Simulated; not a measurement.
# H on a Nb(110) slab cut from the Fm-3m phase: a line through a two-coordinate scan, part 4 of 4

Aim: follow the energy of H on a Nb(110) slab cut from the Fm-3m phase (4 atoms of substrate and one adsorbate in a 1 × 1 cell) along one coordinate, position of H5 along the second surface vector, from above Nb4, with the other held at position of H5 along the first surface vector, from above Nb4 = 0.167.

DFT PBE, scalar-relativistic, plane waves, PAW.

## Step 8: The run at (1/6, 5/10) of the map's two axes

input.yaml reads:

```yaml
crystal:
  lattice:
    - [2.9829001615, 0.0, 0.0]
    - [0.0, 4.2184578637, 0.0]
    - [0.0, 0.0, 19.8127690725]
  atoms:
    - { symbol: Nb, position: [0.5, 0.5, 0.2018900026] }
    - { symbol: Nb, position: [0.0, 0.0, 0.2771672178] }
    - { symbol: Nb, position: [0.5, 0.5, 0.3569599732] }
    - { symbol: Nb, position: [0.0, 0.0, 0.4195662425] }
    - { symbol: H, position: [0.1666666667, 0.5, 0.4468232392] }
basis:
  ecutwfc: 420
kpoints:
  mp_grid: { grid: [9, 6, 1] }
hamiltonian:
  xc: pbe
scf:
  occupations: { method: gaussian, width: 0.1 }
output:
  forces: true
  eigenvalues: true
relax:
  adjacent_minimum: "off"
  f_tol: 0.025
  max_steps: 16
  constraints: [{ sites: [0, 1, 2, 3] }, { sites: [4], fix: xy }]
efield:
  axis: 3
  dipole_correction: true
  ramp_width: 0.04
```

Command:

```sh
$ dft run input.yaml --threads 1 --pin off --max-ram 3072MiB --backend cpu --events-out ev --progress --plain --runs-dir out
```

The log of the run:

```text
[... 63 lines left out ...]
SCF 4 converged in 4 iterations: F = -18220.734238 eV  dr2 = 2.16e-8
relax step   4: F+E_penalty+E_count = -18220.73423792 eV  Δ(F+E_penalty+E_count) = -2.634e-6 eV  max|allowed force component| = 1.929e-2 eV/Å  Δτ_max = 0.0000 Å  (4 SCF iters, accepted)
SCF converged after 4 iterations
Free energy (F): -18220.734238 eV
Harris-Foulkes:  -18220.734238 eV  (|F-HF|=1.77e-8)
Internal energy: -18220.701669 eV  (E = F + TS)
E sigma→0 (E₀):  -18220.717953 eV
Entropy (-TS):   -0.032569 eV (-6.514 meV/atom)
Fermi energy:    2.873838 eV
Dipole field:    D = -0.005740 V/Å  (p = -0.007909 e·Å, saw-weighted, corrected)
Work function:   Φ+ = 3.6890 eV   Φ− = 3.5752 eV
Levels:          The Fermi level and band energies are counted from a zero that moves with the ramp; work functions are not
--- Per-component energies (eV) ---
  E_band       = -1070.181190
  E_kinetic    = 1581.764807
  E_local      = -36082.709271  (includes V_loc(G=0)·N_el)
  E_nonlocal   = 483.166449
  E_hartree    = 17116.937183
  E_xc         = -704.943301
  E_vxc        = -854.984044  (∫ρ·V_xc dr)
  E_paw        = -12294.246109  (= ΣΔE_a)
  E_vpaw       = -431.241258  (= ΣTr[D̂ρ^β])
  E_aug_tail   = -0.001099  (compensation charges beyond the density's cutoff)
  E_efield     = 0.000023  (sawtooth field / dipole correction)
  E_vefield    = -0.048789  (∫n·V_field dr)
  E_ewald      = 11679.329649
  E_smearing   = -0.032569  (= −TS)
  E_closure    = 0.000000  (closes the sum)
  Σ components = -18220.734238   (vs F -18220.734238, Δ=0.00e0)
--- Forces (eV/Å), atoms counted from 1 ---
  atom   1  Nb    -0.09484229     0.00000000     1.37587082
  atom   2  Nb     0.08713004     0.00000000    -1.19412673
  atom   3  Nb    -0.02575171     0.00000000    -0.39643897
  atom   4  Nb     0.55828145     0.00000000     0.19537754
  atom   5  H     -0.52483440     0.00000000     0.01929023
  max |Σ_I F_I| component: 2.71e-5 eV/Å
--- Band table (eV; the first three rows and the last of 20) ---
  k-point 0: bands = ["-52.0887", "-52.0557", "-51.8150", "-51.7295", "-28.5287", "-28.3490", "-28.2623", "-28.2281", "-27.9789", "-27.8457", "-27.7781", "-27.7644", "-27.6280", "-27.5210", "-27.4549", "-27.4209", "-3.9170", "-1.7681", "-0.7671", "0.0873", "0.4444", "0.6577", "1.8830", "2.3238", "2.4149", "2.5786", "3.0525", "3.0676", "3.2807", "3.7664", "4.2868", "4.3561"]
[... 3 lines left out ...]
--- Relaxed structure (4 steps of the walk, 4 accepted, 0 SCFs on fresh bases) ---
  F+E_penalty+E_count = -18220.73423792 eV   max|allowed force component| = 1.929e-2 eV/Å
  atoms:
    - { symbol: Nb, position: [0.5, 0.5, 0.2018900026] }
    - { symbol: Nb, position: [0.0, 0.0, 0.2771672178] }
    - { symbol: Nb, position: [0.5, 0.5, 0.3569599732] }
    - { symbol: Nb, position: [0.0, 0.0, 0.41956624249999996] }
    - { symbol: H, position: [0.1666666667, 0.5, 0.438942528871002] }
```

It took 48 s on 1 thread of Arm Neoverse V1, shared host; peak memory 0.44 GiB.

Over 4 steps the energy fell by 0.048 eV, and no atom moved more than 0.16 Å.

Read from this run: work function 3.69 eV (top face), 3.58 eV (bottom face); dipole along +c -0.008 e·Å per cell.

## Step 9: Results

What follows sums up all 4 parts.

```
position of H5 along the second surface vector, from above Nb4  step  energy (eV)  slope (eV per unit fraction)  height above the surface (Å)  work function of the top face (eV)  dipole moment (e·Å)
                                                           0.0     3         0.54                           0.0                          1.73                                6.04               −0.169
                                                           0.1     4         0.57                           0.6                          1.69                                5.91               −0.161
                                                           0.2     5         0.65                           0.8                          1.55                                5.52               −0.134
                                                           0.3     6         0.69                          −0.6                          1.25                                4.77               −0.084
                                                           0.4     7         0.19                          −5.6                          0.39                                3.70               −0.008
                                                           0.5     8         0.00                           0.0                          0.38                                3.69               −0.008
                                                           0.6     –         0.19                           5.6                          0.39                                3.70               −0.008
                                                           0.7     –         0.69                           0.6                          1.25                                4.77               −0.084
                                                           0.8     –         0.65                          −0.8                          1.55                                5.52               −0.134
                                                           0.9     –         0.57                          −0.6                          1.69                                5.91               −0.161
```

Energies count from the lowest point of the line. Rows without a step come from runs not printed here or follow by symmetry. Slopes come from the forces (and the stress, where the cell changes), not from differences of energies.

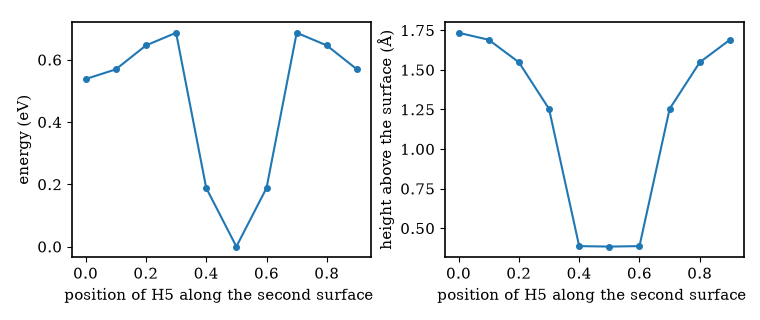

Energy and height above the surface along the line.

What this shows: Along the line the energy is lowest at 0.5. The line crosses 2 dips; the next, at 0.0, lies 0.54 eV higher. The highest point computed, at 0.3, lies 0.69 eV above the lowest. This is one cut through a surface in two coordinates; the map's lowest point lies off it.
